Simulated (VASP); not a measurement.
# A VASP study of Cu2O (Cuprite) (r2SCAN): structure first, properties next, part 5 of 5

What structure and properties does r2SCAN give Cu2O (Cuprite), and how near are they to the measured ones? Left out of this account: 1 further run (core levels: core levels are not valid at this level). The start is a cell from a database of measured crystal structures.

VASP 6.6.1, plane waves and PAW; the level of theory is named at each step.

So far, gap on the k-mesh (eV): step 2 (full relaxation (r2SCAN)) 0.765; step 5 (density of states (r2SCAN)) 0.765; step 7 (independent-particle dielectric function (r2SCAN)) 0.765; step 8 (starting orbitals for the hybrid) 0.766.

The database entry behind the starting cell differs from later determinations by our own check (0.1 to 0.3 % short, probably kX units), so it need not match the best structure at ambient conditions.

## 10. Bands along the symmetry lines (TB-mBJ)

This step: TB-mBJ; plane waves and PAW (Cu, O) (VASP 6.6.1).

The mesh alone shows little of the dispersion and can miss band extrema, so KPOINTS_OPT adds a path through the symmetry points after the self-consistent cycle. TB-mBJ is a local potential fitted to gaps: it costs far less than a hybrid but gives no energy.

File INCAR:

```
SYSTEM = Cu2O
PREC = Accurate
ENCUT = 520
EDIFF = 1E-06
NELM = 150
ISMEAR = 0
SIGMA = 0.05
LREAL = .FALSE.
ALGO = Normal
METAGGA = MBJ
LASPH = .TRUE.
NBANDS = 44
LORBIT = 11
LWAVE = .FALSE.
LCHARG = .FALSE.
KPAR = 4
```

File POSCAR:

```
Cu2O
1.0
    4.2600000000      0.0000000000      0.0000000000
    0.0000000000      4.2600000000      0.0000000000
    0.0000000000      0.0000000000      4.2600000000
Cu O
4 2
Direct
    0.2500000000      0.2500000000      0.2500000000
    0.2500000000      0.7500000000      0.7500000000
    0.7500000000      0.7500000000      0.2500000000
    0.7500000000      0.2500000000      0.7500000000
    0.0000000000      0.0000000000      0.0000000000
    0.5000000000      0.5000000000      0.5000000000
```

File KPOINTS:

```
Automatic mesh
0
Gamma
5 5 5
0 0 0
```

File KPOINTS_OPT:

```
Line mode
16
Line-mode
Reciprocal
  0.00000000   0.00000000   0.00000000 GAMMA
  0.00000000   0.50000000   0.00000000 X

  0.00000000   0.50000000   0.00000000 X
  0.50000000   0.50000000   0.00000000 M

  0.50000000   0.50000000   0.00000000 M
  0.00000000   0.00000000   0.00000000 GAMMA

  0.00000000   0.00000000   0.00000000 GAMMA
  0.50000000   0.50000000   0.50000000 R

  0.50000000   0.50000000   0.50000000 R
  0.00000000   0.50000000   0.00000000 X

  0.50000000   0.50000000   0.00000000 M
  0.50000000   0.50000000   0.50000000 R
```

The projector-augmented-wave data sets are Cu and O (PBE family, release 64).

Run with:

```
mpirun -np 4 vasp_std
```

The program printed:

```text
[... set-up lines as in an earlier step ...]
 entering main loop
       N       E                     dE             d eps       ncg     rms          rms(c)
DAV:   1     0.964541947126E+03    0.96454E+03   -0.23179E+04   888   0.194E+03
DAV:   2     0.460615308646E+03   -0.50393E+03   -0.46228E+03   880   0.402E+02
DAV:   3     0.364479901480E+03   -0.96135E+02   -0.88779E+02   940   0.194E+02
DAV:   4     0.358334725923E+03   -0.61452E+01   -0.60175E+01  1304   0.583E+01
DAV:   5     0.358260174604E+03   -0.74551E-01   -0.74483E-01  1248   0.710E+00    0.345E+01
DAV:   6     0.335061730444E+03   -0.23198E+02   -0.34815E+02  1116   0.366E+02    0.357E+01
DAV:   7     0.377154050896E+03    0.42092E+02   -0.10516E+02  1080   0.163E+02    0.105E+01
DAV:   8     0.373927765533E+03   -0.32263E+01   -0.10156E+01  1324   0.234E+01    0.107E+01
DAV:   9     0.376429266084E+03    0.25015E+01   -0.28930E+00  1220   0.142E+01    0.612E+00
DAV:  10     0.376885443667E+03    0.45618E+00   -0.33320E+00  1172   0.372E+01    0.259E+00
DAV:  11     0.377526179858E+03    0.64074E+00   -0.43942E-01  1356   0.102E+01    0.163E+00
DAV:  12     0.377541046213E+03    0.14866E-01   -0.90596E-02  1260   0.354E+00    0.176E+00
DAV:  13     0.377799262893E+03    0.25822E+00   -0.56039E-02  1204   0.317E+00    0.112E+00
DAV:  14     0.378105362306E+03    0.30610E+00   -0.25676E-02  1296   0.204E+00    0.104E+00
DAV:  15     0.378334508268E+03    0.22915E+00   -0.22298E-02  1272   0.204E+00    0.582E-01
DAV:  16     0.378476644405E+03    0.14214E+00   -0.58711E-03  1176   0.599E-01    0.487E-01
DAV:  17     0.378730678335E+03    0.25403E+00   -0.18448E-02  1180   0.121E+00    0.822E-02
DAV:  18     0.378851874503E+03    0.12120E+00   -0.58274E-03  1288   0.615E-01    0.507E-02
DAV:  19     0.378830935463E+03   -0.20939E-01   -0.17318E-03   920   0.358E-01    0.942E-02
DAV:  20     0.378818627363E+03   -0.12308E-01   -0.13034E-04  1292   0.842E-02    0.848E-02
DAV:  21     0.378819952698E+03    0.13253E-02   -0.39151E-05  1112   0.393E-02    0.850E-02
DAV:  22     0.378833685802E+03    0.13733E-01   -0.52695E-05  1236   0.782E-02    0.621E-02
DAV:  23     0.378871142281E+03    0.37456E-01   -0.24722E-04  1080   0.114E-01    0.142E-02
DAV:  24     0.378876866888E+03    0.57246E-02   -0.75698E-05  1196   0.916E-02    0.302E-02
DAV:  25     0.378876607345E+03   -0.25954E-03   -0.22786E-05  1244   0.398E-02    0.237E-02
DAV:  26     0.378867169752E+03   -0.94376E-02   -0.42074E-05  1128   0.663E-02    0.438E-02
DAV:  27     0.378867667397E+03    0.49765E-03   -0.23702E-05  1256   0.526E-02    0.311E-02
DAV:  28     0.378862557735E+03   -0.51097E-02   -0.26238E-05  1108   0.547E-02    0.482E-02
DAV:  29     0.378862092914E+03   -0.46482E-03   -0.10065E-05  1268   0.330E-02    0.412E-02
DAV:  30     0.378860147072E+03   -0.19458E-02   -0.44586E-06   792   0.217E-02    0.484E-02
[...]
DAV:  51     0.378890183362E+03    0.45046E-04   -0.11892E-09   452   0.381E-04    0.154E-04
DAV:  52     0.378890214968E+03    0.31607E-04   -0.59803E-10   440   0.186E-04    0.119E-04
DAV:  53     0.378890230978E+03    0.16010E-04   -0.19260E-10   440   0.126E-04    0.110E-04
DAV:  54     0.378890221848E+03   -0.91304E-05   -0.90568E-11   440   0.833E-05    0.127E-04
DAV:  55     0.378890238752E+03    0.16904E-04   -0.14581E-10   440   0.140E-04    0.878E-05
DAV:  56     0.378890263921E+03    0.25170E-04   -0.12202E-10   440   0.126E-04    0.579E-05
DAV:  57     0.378890291909E+03    0.27988E-04   -0.24323E-10   440   0.130E-04    0.164E-05
DAV:  58     0.378890297898E+03    0.59891E-05   -0.96203E-11   440   0.991E-05    0.292E-05
DAV:  59     0.378890303375E+03    0.54766E-05   -0.49212E-11   440   0.795E-05    0.948E-06
DAV:  60     0.378890306648E+03    0.32731E-05   -0.94014E-12   440   0.397E-05    0.107E-05
DAV:  61     0.378890310539E+03    0.38909E-05   -0.26337E-11   440   0.451E-05    0.332E-06
DAV:  62     0.378890310221E+03   -0.31797E-06   -0.12446E-11   440   0.248E-05
   1 F= 0.37889031E+03 E0= 0.37889031E+03  d E =-.153080E-20
 Start KPOINTS_OPT (optional k-point list driver)
k-point batch [1-10\96]
       N       E                     dE             ncg
DAV:   1     0.693407547768E+04    0.35071E+04      892
DAV:   2     0.213591398471E+04   -0.47982E+04      880
DAV:   3     0.121353509855E+04   -0.92238E+03      956
DAV:   4     0.115560164295E+04   -0.57933E+02     1164
DAV:   5     0.115481875626E+04   -0.78289E+00     1100
DAV:   6     0.115479065687E+04   -0.28099E-01     1320
DAV:   7     0.115478990358E+04   -0.75328E-03     1196
DAV:   8     0.115478989085E+04   -0.12738E-04     1184
DAV:   9     0.115478989060E+04   -0.24130E-06      692
[...]
k-point batch [91-96\96]
       N       E                     dE             ncg
DAV:   1     0.115523321697E+05   -0.81811E+04      528
DAV:   2     0.869963588738E+04   -0.28527E+04      536
DAV:   3     0.818270613481E+04   -0.51693E+03      564
DAV:   4     0.815659830171E+04   -0.26108E+02      688
DAV:   5     0.815611253004E+04   -0.48577E+00      736
DAV:   6     0.815609975367E+04   -0.12776E-01      784
DAV:   7     0.815609899581E+04   -0.75787E-03      816
DAV:   8     0.815609899337E+04   -0.24396E-05      520
DAV:   9     0.815609899323E+04   -0.13664E-06      448
```

Wall time 67 s (4 MPI ranks of AMD EPYC 9R45, shared host); peak memory 0.82 GiB; 4.4 min of CPU time.

Parts of OUTCAR (step 10):

```text
   NELECT =      56.0000    total number of electrons

 E-fermi :   6.7523

 k-point     1 :       0.0000    0.0000    0.0000
  band No.  band energies     occupation
    ...
     24       4.7745      2.00000
     25       4.7745      2.00000
     26       6.4335      2.00000
     27       6.4335      2.00000
     28       6.4336      2.00000
     29       7.2329      0.00000
     30       8.2515      0.00000
     31       8.2515      0.00000
     32      15.0770      0.00000
     33      15.0770      0.00000
    ...

  Total     -345.1878748   -345.1878748   -345.1878748     -0.0000000      0.0000000      0.0000000
  in kB    -7153.8086126  -7153.8086126  -7153.8086126     -0.0000000      0.0000000      0.0000000
  external PRESSURE =   -7153.8086126 kB  Pullay stress =       0.0000000 kB

 POSITION                                       TOTAL-FORCE (eV/Angst)
 -----------------------------------------------------------------------------------
      1.06500      1.06500      1.06500        -0.000000      0.000000     -0.000000
      1.06500      3.19500      3.19500         0.000000      0.000000      0.000000
      3.19500      3.19500      1.06500         0.000000      0.000000     -0.000000
      3.19500      1.06500      3.19500         0.000000     -0.000000     -0.000000
      0.00000      0.00000      0.00000         0.000000     -0.000000      0.000000
      2.13000      2.13000      2.13000         0.000000     -0.000000      0.000000
 -----------------------------------------------------------------------------------
    total drift:                               -0.000000      0.000000      0.000000

  FREE ENERGIE OF THE ION-ELECTRON SYSTEM (eV)
  ---------------------------------------------------
  free  energy   TOTEN  =       378.8903102212 eV

  energy  without entropy=      378.8903102212  energy(sigma->0) =      378.89031022

[... 9 parts as in an earlier step ...]

[... 8 further parts left out ...]
```

This functional is a potential without an energy, so its energies, forces and stress mean nothing and are not read.

This step gave:

* SCF cycles: 62
* bands: 44
* irreducible k-points: 10
* Fermi energy: 6.752 eV
* least gap on mesh and path: 0.7993 eV
* least direct gap on mesh and path: 0.7993 eV

Electronic bands along the path, in eV, zero at the valence-band top; v1 is the highest filled band, c1 the lowest empty one:

| point | v4 | v3 | v2 | v1 | c1 | c2 | c3 | c4 |
| --- | --- | --- | --- | --- | --- | --- | --- | --- |
| Γ | -1.66 | 0.00 | 0.00 | 0.00 | 0.80 | 1.82 | 1.82 | 8.64 |
| X | -1.47 | -1.47 | -0.31 | -0.31 | 2.47 | 2.47 | 4.74 | 4.74 |
| M | -1.48 | -1.48 | -0.59 | -0.59 | 2.36 | 2.36 | 4.13 | 4.13 |
| Γ | -1.66 | 0.00 | 0.00 | 0.00 | 0.80 | 1.82 | 1.82 | 8.64 |
| R | -0.80 | -0.56 | -0.56 | -0.56 | 2.89 | 2.89 | 2.89 | 5.30 |
| X | -1.47 | -1.47 | -0.31 | -0.31 | 2.47 | 2.47 | 4.74 | 4.74 |
| jump to M | -1.48 | -1.48 | -0.59 | -0.59 | 2.36 | 2.36 | 4.13 | 4.13 |
| R | -0.80 | -0.56 | -0.56 | -0.56 | 2.89 | 2.89 | 2.89 | 5.30 |

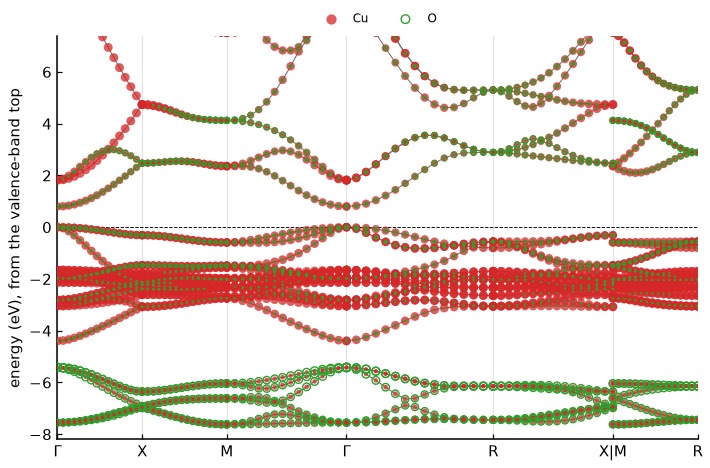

Electronic bands along the path; dots are coloured as in the legend, and their area grows with the weight.

The gap moves by +0.03 eV against r2SCAN.

## 11. What came out

| Item | Value |
| --- | --- |
| relaxed volume | 12.88 Å³/atom |
| relaxed conventional cell a, b, c | 4.260, 4.260, 4.260 Å |
| space group after relaxing, within 0.02 Å | Pn-3m (No. 224) |
| band gap | 0.765 eV, direct |
| gap among the points of the DOS mesh alone, an upper bound | 0.765 eV |
| highest zone-centre mode | 649 cm⁻¹ |
| strongest peak of ε2, mean over directions | 3.42 eV |
| band gap (HSE06) | 2.05 eV, direct |
| band gap (TB-mBJ) | 0.799 eV, direct |

With r2SCAN, Cu2O (Cuprite) relaxes to 12.88 Å³/atom in space group Pn-3m (held by the symmetry of the run) and has a direct gap of 0.765 eV (2.05 eV with HSE06). Against the listed cell the volume lies under 0.05 %. Bands along the symmetry lines (r2SCAN): The path shows a direct gap of 0.77 eV (valence top at Γ, conduction bottom at Γ). Zone-centre phonons (r2SCAN): The highest mode in this list at Γ, 649.3 cm⁻¹, is mostly motion of O (77 % of the kinetic energy). Band structure (HSE06): On this path the gap is direct, 2.05 eV, with the valence top at Γ and the conduction bottom at Γ. Bands along the symmetry lines (TB-mBJ): On this path the gap is direct, 0.80 eV, with the valence top at Γ and the conduction bottom at Γ. The other levels ran on the cell relaxed with r2SCAN, and without spin-orbit coupling unless named. Semilocal functionals usually underestimate gaps. Modes at Γ alone can't show that the crystal is stable at other wave vectors, and the LO-TO splitting is not included. No search among competing phases was made, and a listed structure need not be the one stable at ambient conditions. All values are for a static lattice at zero temperature.

Computed beside measured:

| quantity | measured | r2SCAN | HSE06 | TB-mBJ |
| --- | --- | --- | --- | --- |
| lattice constant a (Å) | 4.268 | 4.260 (-0.2 %) | - | - |
| band gap (direct gap) (eV) | 2.17 | 0.77 (-1.40 eV) | 2.05 (-0.12 eV) | 0.80 (-1.37 eV) |

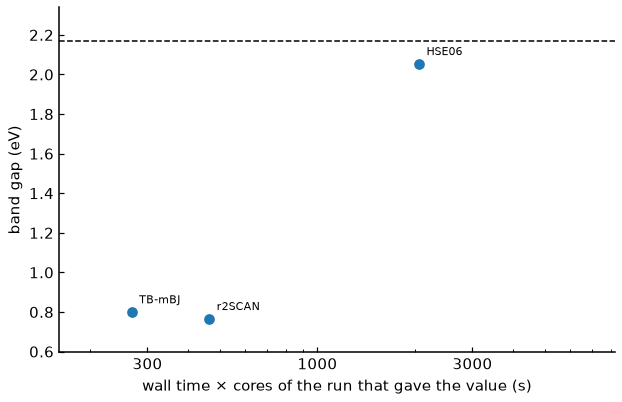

The band gap by level, against the cost of each run; the dashed line is the measured value.

Measured values from arxiv:1311.4701 (2013) and arxiv:2103.03167 (2021).

Verdict: The lattice constant a is off by -0.2 %: good agreement. For the band gap, of the levels listed nearest comes HSE06 (-0.12 eV, good agreement) and farthest r2SCAN (-1.40 eV, a clear miss). Zero-point and thermal motion shift the measured gap. The grades are ours: good and fair within 0.7 and 1.5 % for the lattice constant a. For lattice constants the calculation has a static lattice, without zero-point motion or thermal expansion (measured at up to 293 K).

[Lines on the potential files, build, host, timing and source positions are cut from VASP's logs without a mark.]

[Logs are printed without paths, hosts, clocks, repeated set-up lines and the standing remarks that a program may print on its own settings, such as how far it seeks lower states.]

[Hosts, paths, dates, database ids (printed as entryN), source tags and the programs' standing remarks are cut or masked in the printed files.]

[A measured line is paired with the nearest computed mode of its activity, which favours agreement.]

[In band tables of VASP the shares of atoms and orbitals are scaled to a sum of 1 inside the atoms' spheres.]
